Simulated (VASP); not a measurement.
# Where the states of ScAl₃ lie

ScAl₃, cubic, space group Pm3̄m (No. 221); a = 4.078 Å. An r²SCAN+rVV10 calculation by VASP (10 × 10 × 10 k-points). The cell was relaxed with r²SCAN+rVV10. Zero is the Fermi level.

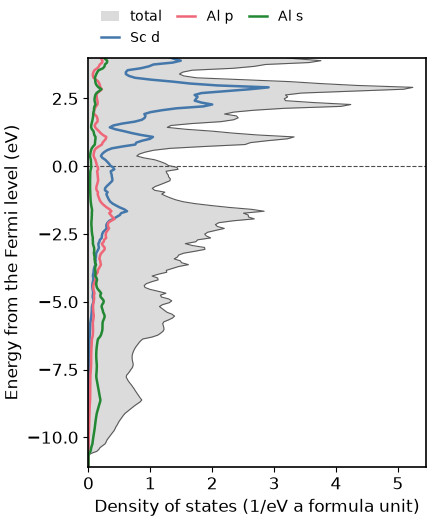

The density of states at the Fermi level is 1.3 per eV and formula unit. Free of electron–phonon enhancement, the electronic heat capacity that goes with it has γ = 3.1 mJ/(mol K²). From about −10.6 eV up to zero the filled states follow one another without a break and hold 12 electrons a formula unit. The run's other 8 electrons a formula unit lie deeper. The curves by orbital count only what lies inside spheres round the atoms.

Measured cost: 1.7 min on 4 MPI ranks of AMD EPYC 7R43 (Zen 3), shared host (VASP, SCF and DOS, r2SCAN+rVV10, ScAl3, 4 atoms, k-mesh 10×10×10, cutoff 400 eV).
